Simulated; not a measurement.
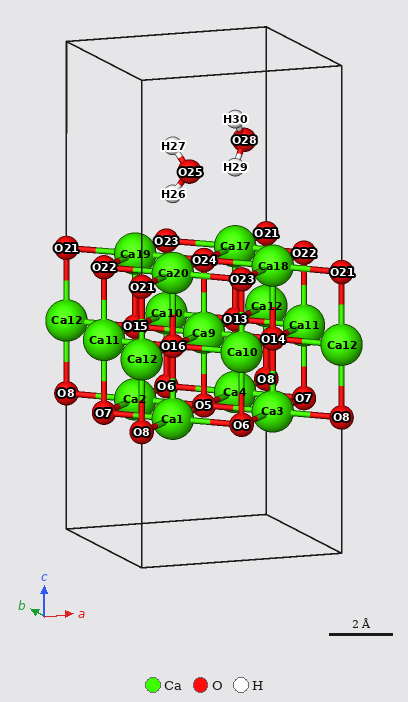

**Figure 1.** The structure as given in the input (ball-and-stick view of the cell of the calculation, with the vacuum cut short, seen slightly off an axis; atoms are numbered from 1 in the order of the input). An atom can appear more than once, as a periodic image.

Geometry relaxation, with input and output: Ca6H2O7 (part 1 of 4)

- system: Ca6H2O7 (slab, 30 atoms in the cell)
- method: DFT PBE, scalar-relativistic, plane waves, PAW, no spin polarisation

The structure derives from an entry of the Crystallography Open Database. The input holds or restrains some coordinates. Forces given for the steps count only the free coordinates. It belongs to a series of runs on one base structure; here: 2 H2O a cell, upright, over a top Ca site. Figures and captions count atoms from 1; the log counts them from 0 in places.

Input:
```yaml
crystal:
  lattice:
    - [6.8319512876, 0.0, 0.0]
    - [0.0, 6.8319512876, 0.0]
    - [0.0, 0.0, 24.3970190842]
  atoms:
    - { symbol: Ca, position: [0.25, 0.25, 0.3279089127] }
    - { symbol: Ca, position: [0.25, 0.75, 0.3279089127] }
    - { symbol: Ca, position: [0.75, 0.25, 0.3279089127] }
    - { symbol: Ca, position: [0.75, 0.75, 0.3279089127] }
    - { symbol: O, position: [0.5, 0.5, 0.3279089127] }
    - { symbol: O, position: [0.5, 0.0, 0.3279089127] }
    - { symbol: O, position: [0.0, 0.5, 0.3279089127] }
    - { symbol: O, position: [0.0, 0.0, 0.3279089127] }
    - { symbol: Ca, position: [0.5, 0.5, 0.425163108] }
    - { symbol: Ca, position: [0.5, 0.0, 0.425163108] }
    - { symbol: Ca, position: [0.0, 0.5, 0.425163108] }
    - { symbol: Ca, position: [0.0, 0.0, 0.425163108] }
    - { symbol: O, position: [0.75, 0.75, 0.4252706873] }
    - { symbol: O, position: [0.75, 0.25, 0.4252706873] }
    - { symbol: O, position: [0.25, 0.75, 0.4252706873] }
    - { symbol: O, position: [0.25, 0.25, 0.4252706873] }
    - { symbol: Ca, position: [0.75, 0.75, 0.5226935242] }
    - { symbol: Ca, position: [0.75, 0.25, 0.5226935242] }
    - { symbol: Ca, position: [0.25, 0.75, 0.5226935242] }
    - { symbol: Ca, position: [0.25, 0.25, 0.5226935242] }
    - { symbol: O, position: [0.0, 0.0, 0.5221376856] }
    - { symbol: O, position: [0.0, 0.5, 0.5221376856] }
    - { symbol: O, position: [0.5, 0.0, 0.5221376856] }
    - { symbol: O, position: [0.5, 0.5, 0.5221376856] }
    - { symbol: O, position: [0.3084161877, 0.1832201942, 0.6605382334] }
    - { symbol: H, position: [0.25, 0.25, 0.6284441485] }
    - { symbol: H, position: [0.25, 0.25, 0.692636417] }
    - { symbol: O, position: [0.816826303, 0.8083629907, 0.6605382334] }
    - { symbol: H, position: [0.75, 0.75, 0.6284441485] }
    - { symbol: H, position: [0.75, 0.75, 0.692636417] }
basis:
  ecutwfc: 420
kpoints:
  mp_grid: { grid: [2, 2, 1] }
hamiltonian:
  xc: pbe
scf:
  occupations: { method: gaussian, width: 0.05 }
output:
  forces: true
  eigenvalues: true
relax:
  adjacent_minimum: "off"
  f_tol: 0.04
  max_steps: 100
  constraints: [{ sites: [0, 1, 2, 3, 4, 5, 6, 7] }]
efield:
  axis: 3
  dipole_correction: true
  ramp_width: 0.04
```

Run as:
```bash
dft run input.yaml --threads 4 --pin off --max-ram 10240MiB --backend cpu --events-out ev --progress --plain --runs-dir out
```

What the program printed:
```
Engine: dft, aarch64-unknown-linux-gnu
Pseudopotentials: kind: paw
Pseudopotential: Ca, paw, valence charge 10, recommended cutoff 420 eV (normal), Ca.paw
Pseudopotential: O, paw, valence charge 6, recommended cutoff 420 eV (normal), O.paw
Pseudopotential: H, paw, valence charge 1, recommended cutoff 420 eV (normal), H.paw
Functional definition: PBE
  parameter kappa = 0.804
  parameter beta = 0.06672455060314922
  exchange = pbe_x(kappa = kappa, mu = beta*pi^2/3)
  correlation = pbe_c(beta = beta)
Crystal: 30 atoms, lattice volume = 1138.744 Å³
Basis set: ecut = 420 eV, 22317 PW (Γ), exchange–correlation on 96×96×360 points (8 copies of the dense FFT grid, shifted against one another)
Bands: 134, of which v1, the nominal top of the filled ones, is band 104 counted from 1 (103 counted from 0)
Symmetry: 1 space group operations
Space group: P1 (ITA 1), of the structure as read, at distance tolerance 1.0e-4 Å
k-points: 4
Non-local potential: Ca, projectors of the file, l = 0: 3, l = 1: 2, l = 2: 2
Non-local potential: O, projectors of the file, l = 0: 2, l = 1: 2, l = 2: 1
Non-local potential: H, projectors of the file, l = 0: 2, l = 1: 1
PAW form: soft (Blöchl's): semilocal exchange-correlation on the pseudo side does not see the compensation charge
PAW one-centre angular grid: Ca, 110 points (default); XC on 64 Gauss nodes
PAW one-centre angular grid: O, 110 points (default); XC on 64 Gauss nodes
PAW one-centre angular grid: H, 110 points (default); XC on 64 Gauss nodes
Initial density: superposition of atomic densities (neutral atoms: chi_scale 0, normalization atom), corrected by the library's trained network
Initial wavefunctions: pseudopotential atomic-orbital guess
Functional: x = pbe(κ = 0.804, μ = 0.2195149727645171), c = pbe(β = 0.06672455060314922)
SCF iter   1: F=—  HF=-29847.074788 eV  |F-HF|=—  |Δ(HF+E_count)|=         —  Δρ=1.40e-3  dr2=8.20e-2  ethr=1.77e-3  p=-0.223 e·Å  D=-3.55e-2 V/Å  ΔV_dip=0.87 eV  dr2_dipole=3.02e-2  V_vac-E_F(+/−)=3.43/2.56 eV  ⟨swp⟩=15.0  Hψ=3404  notcnv=0  defer=27
efield: sawtooth ramp at fractional position 0.9903 (placed from the atoms, in the widest stretch of the axis that holds none; the zero of the levels goes with the place), width 0.0400; the density the first Hamiltonian is built on has a dipole p = -0.223 e·Å; the dipole correction subtracts the counter field D = -3.55e-2 V/Å, which shifts the + side's vacuum level by +0.87 eV against the − side's; the planar-averaged density in the ramp window peaks in size at 2.3e-5 e/Å³
preconditioner: auto → Resta (q_TF=auto, 2.055 Å⁻¹)  ε∞=1.9  [insulator: Δε(μ)=2.760 eV  Ē_g=16.052 eV  σ=0.050 eV  W_gap=1.00  n_scr=154 (ndim 8)  ℏωp=14.9 eV  f_vac=0.614  D(μ)=0.00/eV (n_scr^D=0)  ε∞_Penn≈1.9  vacuum switching on, ρ_ref=1.9e-2 e/Å³]
SCF iter   2: F=—  HF=-29847.042769 eV  |F-HF|=—  |Δ(HF+E_count)|=   3.20e-2  Δρ=1.43e-3  dr2=2.52e-2  ethr=3.94e-5  p=-0.016 e·Å  D=-2.51e-3 V/Å  ΔV_dip=0.06 eV  dr2_dipole=4.03e-4  V_vac-E_F(+/−)=2.93/2.87 eV  ⟨swp⟩=3.0  Hψ=1025  notcnv=0  defer=97
SCF iter   3: F=—  HF=-29847.037507 eV  |F-HF|=—  |Δ(HF+E_count)|=   5.26e-3  Δρ=7.47e-4  dr2=7.95e-3  ethr=1.21e-5  p=0.020 e·Å  D=3.11e-3 V/Å  ΔV_dip=-0.08 eV  dr2_dipole=2.85e-4  V_vac-E_F(+/−)=2.83/2.91 eV  ⟨swp⟩=2.0  Hψ=1006  notcnv=0  defer=97
SCF iter   4: F=—  HF=-29847.035527 eV  |F-HF|=—  |Δ(HF+E_count)|=   1.98e-3  Δρ=3.06e-4  dr2=9.76e-4  ethr=3.82e-6  p=0.051 e·Å  D=8.11e-3 V/Å  ΔV_dip=-0.20 eV  dr2_dipole=2.54e-5  V_vac-E_F(+/−)=2.73/2.93 eV  ⟨swp⟩=2.0  Hψ=659  notcnv=0  defer=97
SCF iter   5: F=—  HF=-29847.035416 eV  |F-HF|=—  |Δ(HF+E_count)|=   1.10e-4  Δρ=9.59e-5  dr2=7.24e-5  ethr=4.69e-7  p=0.061 e·Å  D=9.68e-3 V/Å  ΔV_dip=-0.24 eV  dr2_dipole=1.29e-6  V_vac-E_F(+/−)=2.71/2.95 eV  ⟨swp⟩=2.0  Hψ=813  notcnv=0  defer=97
SCF iter   6: F=-29847.035431 eV  HF=-29847.035435 eV  |F-HF|=4.20e-6  |Δ(HF+E_count)|=   1.89e-5  Δρ=3.98e-5  dr2=1.45e-5  ethr=1.92e-8  p=0.061 e·Å  D=9.66e-3 V/Å  ΔV_dip=-0.24 eV  dr2_dipole=2.54e-7  V_vac-E_F(+/−)=2.71/2.95 eV  ⟨swp⟩=22.2  Hψ=3375  notcnv=0
SCF 1 converged in 6 iterations: F = -29847.035431 eV  dr2 = 1.45e-5
  greatest PAW one-centre occupation: 0.995 electrons in one spin orbital (limit 2), on the Ca atom at site 11 (counted from 0), in its partial waves of l = 0
relax step   1: F+E_penalty+E_count = -29847.03543112 eV  Δ(F+E_penalty+E_count) = +0.000e0 eV  max|allowed force component| = 1.133e0 eV/Å  Δτ_max = 0.0000 Å  (6 SCF iters, dr2 threshold 4.00e-5 eV, accepted)
Initial density: handed on by an earlier stage of this run
Initial wavefunctions: those handed on with the density
iter 1 solved again at ethr=1.84e-4 eV; its pass at ethr=3.10e-3 eV (dr2=3.84e-1 eV) is discarded
SCF iter   1: F=—  HF=-29847.216157 eV  |F-HF|=—  |Δ(HF+E_count)|=         —  Δρ=9.72e-3  dr2=3.92e-1  ethr=1.84e-4  p=0.061 e·Å  D=9.66e-3 V/Å  ΔV_dip=-0.24 eV  dr2_dipole=2.66e-7  V_vac-E_F(+/−)=2.73/2.96 eV  ⟨swp⟩=2.0  Hψ=2110  notcnv=0  defer=96
efield: sawtooth ramp at fractional position 0.9903 (handed on by an earlier solve), width 0.0400; the density the first Hamiltonian is built on has a dipole p = 0.061 e·Å; the dipole correction subtracts the counter field D = 9.66e-3 V/Å, which shifts the + side's vacuum level by -0.24 eV against the − side's; the planar-averaged density in the ramp window peaks in size at 2.4e-6 e/Å³
preconditioner: auto → Resta (q_TF=auto, 2.055 Å⁻¹)  ε∞=1.9  [insulator: Δε(μ)=2.324 eV  Ē_g=15.973 eV  σ=0.050 eV  W_gap=1.00  n_scr=154 (ndim 8)  ℏωp=14.9 eV  f_vac=0.618  D(μ)=0.00/eV (n_scr^D=0)  ε∞_Penn≈1.9  vacuum switching on, ρ_ref=1.9e-2 e/Å³]
SCF iter   2: F=—  HF=-29847.166125 eV  |F-HF|=—  |Δ(HF+E_count)|=   5.00e-2  Δρ=4.58e-3  dr2=6.87e-2  ethr=1.84e-4  p=0.053 e·Å  D=8.41e-3 V/Å  ΔV_dip=-0.21 eV  dr2_dipole=1.05e-10  V_vac-E_F(+/−)=2.75/2.95 eV  ⟨swp⟩=2.5  Hψ=670  notcnv=0  defer=96
SCF iter   3: F=—  HF=-29847.174923 eV  |F-HF|=—  |Δ(HF+E_count)|=   8.80e-3  Δρ=1.40e-3  dr2=1.68e-2  ethr=3.30e-5  p=0.063 e·Å  D=9.98e-3 V/Å  ΔV_dip=-0.24 eV  dr2_dipole=1.25e-4  V_vac-E_F(+/−)=2.69/2.94 eV  ⟨swp⟩=2.5  Hψ=922  notcnv=0  defer=100
SCF iter   4: F=—  HF=-29847.172494 eV  |F-HF|=—  |Δ(HF+E_count)|=   2.43e-3  Δρ=5.24e-4  dr2=2.12e-3  ethr=8.09e-6  p=0.074 e·Å  D=1.17e-2 V/Å  ΔV_dip=-0.29 eV  dr2_dipole=6.17e-6  V_vac-E_F(+/−)=2.66/2.95 eV  ⟨swp⟩=2.0  Hψ=652  notcnv=0  defer=100
SCF iter   5: F=—  HF=-29847.172374 eV  |F-HF|=—  |Δ(HF+E_count)|=   1.21e-4  Δρ=1.18e-4  dr2=1.13e-4  ethr=1.02e-6  p=0.080 e·Å  D=1.28e-2 V/Å  ΔV_dip=-0.31 eV  dr2_dipole=1.61e-6  V_vac-E_F(+/−)=2.64/2.96 eV  ⟨swp⟩=2.2  Hψ=801  notcnv=0  defer=94
SCF iter   6: F=-29847.172382 eV  HF=-29847.172387 eV  |F-HF|=4.62e-6  |Δ(HF+E_count)|=   1.35e-5  Δρ=4.53e-5  dr2=1.73e-5  ethr=3.85e-8  p=0.080 e·Å  D=1.28e-2 V/Å  ΔV_dip=-0.31 eV  dr2_dipole=1.21e-9  V_vac-E_F(+/−)=2.64/2.95 eV  ⟨swp⟩=16.0  Hψ=3275  notcnv=0
SCF 2 converged in 6 iterations: F = -29847.172382 eV  dr2 = 1.73e-5
relax step   2: F+E_penalty+E_count = -29847.17238242 eV  Δ(F+E_penalty+E_count) = -1.370e-1 eV  max|allowed force component| = 9.905e-1 eV/Å  Δτ_max = 0.1947 Å  (6 SCF iters, dr2 threshold 8.02e-5 eV, accepted)
[... from here on the SCF iterations and repeated set-up lines of each step are left out, up to the last step ...]
SCF 3 converged in 6 iterations: F = -29847.180339 eV  dr2 = 5.87e-6
relax step   3: F+E_penalty+E_count = -29847.18033934 eV  Δ(F+E_penalty+E_count) = -7.957e-3 eV  max|allowed force component| = 1.871e0 eV/Å  Δτ_max = 0.1955 Å  (6 SCF iters, dr2 threshold 6.13e-5 eV, accepted)
SCF 4 converged in 6 iterations: F = -29847.272544 eV  dr2 = 5.83e-6
relax step   4: F+E_penalty+E_count = -29847.27254441 eV  Δ(F+E_penalty+E_count) = -9.221e-2 eV  max|allowed force component| = 1.431e0 eV/Å  Δτ_max = 0.2000 Å  (6 SCF iters, dr2 threshold 1.00e-4 eV, accepted)
SCF 5 converged in 6 iterations: F = -29847.372346 eV  dr2 = 6.86e-6
relax step   5: F+E_penalty+E_count = -29847.37234589 eV  Δ(F+E_penalty+E_count) = -9.980e-2 eV  max|allowed force component| = 7.822e-1 eV/Å  Δτ_max = 0.1948 Å  (6 SCF iters, dr2 threshold 1.00e-4 eV, accepted)
SCF 6 converged in 6 iterations: F = -29847.451350 eV  dr2 = 8.96e-6
relax step   6: F+E_penalty+E_count = -29847.45135013 eV  Δ(F+E_penalty+E_count) = -7.900e-2 eV  max|allowed force component| = 5.713e-1 eV/Å  Δτ_max = 0.1961 Å  (6 SCF iters, dr2 threshold 1.00e-4 eV, accepted)
SCF 7 converged in 6 iterations: F = -29847.526782 eV  dr2 = 1.04e-5
relax step   7: F+E_penalty+E_count = -29847.52678227 eV  Δ(F+E_penalty+E_count) = -7.543e-2 eV  max|allowed force component| = 5.517e-1 eV/Å  Δτ_max = 0.1939 Å  (6 SCF iters, dr2 threshold 9.75e-5 eV, accepted)
SCF 8 converged in 6 iterations: F = -29847.604414 eV  dr2 = 1.60e-5
relax step   8: F+E_penalty+E_count = -29847.60441414 eV  Δ(F+E_penalty+E_count) = -7.763e-2 eV  max|allowed force component| = 8.362e-1 eV/Å  Δτ_max = 0.1933 Å  (6 SCF iters, dr2 threshold 1.00e-4 eV, accepted)
SCF 9 converged in 7 iterations: F = -29847.692364 eV  dr2 = 5.69e-6
relax step   9: F+E_penalty+E_count = -29847.69236410 eV  Δ(F+E_penalty+E_count) = -8.795e-2 eV  max|allowed force component| = 8.264e-1 eV/Å  Δτ_max = 0.2000 Å  (7 SCF iters, dr2 threshold 1.00e-4 eV, accepted)
SCF 10 converged in 6 iterations: F = -29847.778420 eV  dr2 = 1.45e-5
relax step  10: F+E_penalty+E_count = -29847.77841966 eV  Δ(F+E_penalty+E_count) = -8.606e-2 eV  max|allowed force component| = 5.767e-1 eV/Å  Δτ_max = 0.1920 Å  (6 SCF iters, dr2 threshold 1.00e-4 eV, accepted)
SCF 11 converged in 6 iterations: F = -29847.873792 eV  dr2 = 2.03e-5
relax step  11: F+E_penalty+E_count = -29847.87379202 eV  Δ(F+E_penalty+E_count) = -9.537e-2 eV  max|allowed force component| = 5.388e-1 eV/Å  Δτ_max = 0.2000 Å  (6 SCF iters, dr2 threshold 1.00e-4 eV, accepted)
SCF 12 converged in 6 iterations: F = -29847.965854 eV  dr2 = 1.16e-5
relax step  12: F+E_penalty+E_count = -29847.96585369 eV  Δ(F+E_penalty+E_count) = -9.206e-2 eV  max|allowed force component| = 3.982e-1 eV/Å  Δτ_max = 0.1954 Å  (6 SCF iters, dr2 threshold 1.00e-4 eV, accepted)
SCF 13 converged in 6 iterations: F = -29848.055880 eV  dr2 = 1.86e-5
relax step  13: F+E_penalty+E_count = -29848.05587968 eV  Δ(F+E_penalty+E_count) = -9.003e-2 eV  max|allowed force component| = 6.503e-1 eV/Å  Δτ_max = 0.1951 Å  (6 SCF iters, dr2 threshold 8.66e-5 eV, accepted)
SCF 14 converged in 6 iterations: F = -29848.146228 eV  dr2 = 1.15e-5
relax step  14: F+E_penalty+E_count = -29848.14622841 eV  Δ(F+E_penalty+E_count) = -9.035e-2 eV  max|allowed force component| = 9.454e-1 eV/Å  Δτ_max = 0.1976 Å  (6 SCF iters, dr2 threshold 1.00e-4 eV, accepted)
SCF 15 converged in 6 iterations: F = -29848.268979 eV  dr2 = 1.48e-5
relax step  15: F+E_penalty+E_count = -29848.26897880 eV  Δ(F+E_penalty+E_count) = -1.228e-1 eV  max|allowed force component| = 9.870e-1 eV/Å  Δτ_max = 0.1951 Å  (6 SCF iters, dr2 threshold 1.00e-4 eV, accepted)
SCF 16 converged in 6 iterations: F = -29848.400848 eV  dr2 = 1.47e-5
relax step  16: F+E_penalty+E_count = -29848.40084783 eV  Δ(F+E_penalty+E_count) = -1.319e-1 eV  max|allowed force component| = 7.469e-1 eV/Å  Δτ_max = 0.1950 Å  (6 SCF iters, dr2 threshold 1.00e-4 eV, accepted)
SCF 17 converged in 6 iterations: F = -29848.532390 eV  dr2 = 1.16e-5
relax step  17: F+E_penalty+E_count = -29848.53238969 eV  Δ(F+E_penalty+E_count) = -1.315e-1 eV  max|allowed force component| = 5.076e-1 eV/Å  Δτ_max = 0.2000 Å  (6 SCF iters, dr2 threshold 1.00e-4 eV, accepted)
SCF 18 converged in 6 iterations: F = -29848.635468 eV  dr2 = 1.69e-5
relax step  18: F+E_penalty+E_count = -29848.63546839 eV  Δ(F+E_penalty+E_count) = -1.031e-1 eV  max|allowed force component| = 2.543e-1 eV/Å  Δτ_max = 0.1949 Å  (6 SCF iters, dr2 threshold 1.00e-4 eV, accepted)
SCF 19 converged in 6 iterations: F = -29848.722564 eV  dr2 = 1.04e-5
relax step  19: F+E_penalty+E_count = -29848.72256424 eV  Δ(F+E_penalty+E_count) = -8.710e-2 eV  max|allowed force component| = 4.737e-1 eV/Å  Δτ_max = 0.1951 Å  (6 SCF iters, dr2 threshold 1.62e-5 eV, accepted)
SCF 20 converged in 6 iterations: F = -29848.782388 eV  dr2 = 1.02e-5
relax step  20: F+E_penalty+E_count = -29848.78238758 eV  Δ(F+E_penalty+E_count) = -5.982e-2 eV  max|allowed force component| = 3.472e-1 eV/Å  Δτ_max = 0.2000 Å  (6 SCF iters, dr2 threshold 5.63e-5 eV, accepted)
SCF 21 converged in 6 iterations: F = -29848.815127 eV  dr2 = 1.09e-5
relax step  21: F+E_penalty+E_count = -29848.81512670 eV  Δ(F+E_penalty+E_count) = -3.274e-2 eV  max|allowed force component| = 2.272e-1 eV/Å  Δτ_max = 0.1941 Å  (6 SCF iters, dr2 threshold 6.47e-5 eV, accepted)
SCF 22 converged in 6 iterations: F = -29848.837700 eV  dr2 = 3.77e-6
relax step  22: F+E_penalty+E_count = -29848.83769981 eV  Δ(F+E_penalty+E_count) = -2.257e-2 eV  max|allowed force component| = 1.372e-1 eV/Å  Δτ_max = 0.1205 Å  (6 SCF iters, dr2 threshold 2.21e-5 eV, accepted)
SCF 23 converged in 7 iterations: F = -29848.881663 eV  dr2 = 5.74e-6
relax step  23: F+E_penalty+E_count = -29848.88166318 eV  Δ(F+E_penalty+E_count) = -4.396e-2 eV  max|allowed force component| = 4.405e-1 eV/Å  Δτ_max = 0.1950 Å  (7 SCF iters, dr2 threshold 6.87e-6 eV, accepted)
SCF 24 converged in 6 iterations: F = -29848.957954 eV  dr2 = 1.85e-5
relax step  24: F+E_penalty+E_count = -29848.95795448 eV  Δ(F+E_penalty+E_count) = -7.629e-2 eV  max|allowed force component| = 4.939e-1 eV/Å  Δτ_max = 0.2000 Å  (6 SCF iters, dr2 threshold 7.08e-5 eV, accepted)
SCF 25 converged in 6 iterations: F = -29849.025871 eV  dr2 = 1.64e-5
relax step  25: F+E_penalty+E_count = -29849.02587080 eV  Δ(F+E_penalty+E_count) = -6.792e-2 eV  max|allowed force component| = 8.726e-1 eV/Å  Δτ_max = 0.1951 Å  (6 SCF iters, dr2 threshold 1.00e-4 eV, accepted)
SCF 26 converged in 6 iterations: F = -29849.078557 eV  dr2 = 7.48e-6
relax step  26: F+E_penalty+E_count = -29849.07855650 eV  Δ(F+E_penalty+E_count) = -5.269e-2 eV  max|allowed force component| = 1.823e-1 eV/Å  Δτ_max = 0.1792 Å  (6 SCF iters, dr2 threshold 1.00e-4 eV, accepted)
SCF 27 converged in 7 iterations: F = -29849.099147 eV  dr2 = 4.42e-7
relax step  27: F+E_penalty+E_count = -29849.09914698 eV  Δ(F+E_penalty+E_count) = -2.059e-2 eV  max|allowed force component| = 1.474e-1 eV/Å  Δτ_max = 0.0985 Å  (7 SCF iters, dr2 threshold 2.08e-6 eV, accepted)
SCF 28 converged in 11 iterations: F = -29849.083891 eV  dr2 = 4.07e-10
relax step  28: F+E_penalty+E_count = -29849.08389072 eV  Δ(F+E_penalty+E_count) = +1.526e-2 eV  max|allowed force component| = 3.103e-1 eV/Å  Δτ_max = 0.1498 Å  (11 SCF iters, rejected (line search))
SCF 29 converged in 8 iterations: F = -29849.107848 eV  dr2 = 5.12e-8
relax step  29: F+E_penalty+E_count = -29849.10784783 eV  Δ(F+E_penalty+E_count) = -8.701e-3 eV  max|allowed force component| = 8.998e-2 eV/Å  Δτ_max = 0.0586 Å  (8 SCF iters, accepted)
SCF 30 converged in 5 iterations: F = -29849.108707 eV  dr2 = 8.15e-7
relax step  30: F+E_penalty+E_count = -29849.10870743 eV  Δ(F+E_penalty+E_count) = -8.596e-4 eV  max|allowed force component| = 4.631e-2 eV/Å  Δτ_max = 0.0318 Å  (5 SCF iters, dr2 threshold 3.01e-6 eV, accepted)
SCF 31 converged in 7 iterations: F = -29849.109180 eV  dr2 = 1.06e-8
relax step  31: F+E_penalty+E_count = -29849.10917988 eV  Δ(F+E_penalty+E_count) = -4.725e-4 eV  max|allowed force component| = 4.217e-2 eV/Å  Δτ_max = 0.0311 Å  (7 SCF iters, accepted)
```

The PBE relaxation behind this (30 atoms in its input) took 6.5 min of wall time on 4 threads of Arm Neoverse V1, with a peak memory of 2.7 GiB. The host was shared, so the time is rough. The program was a development build.
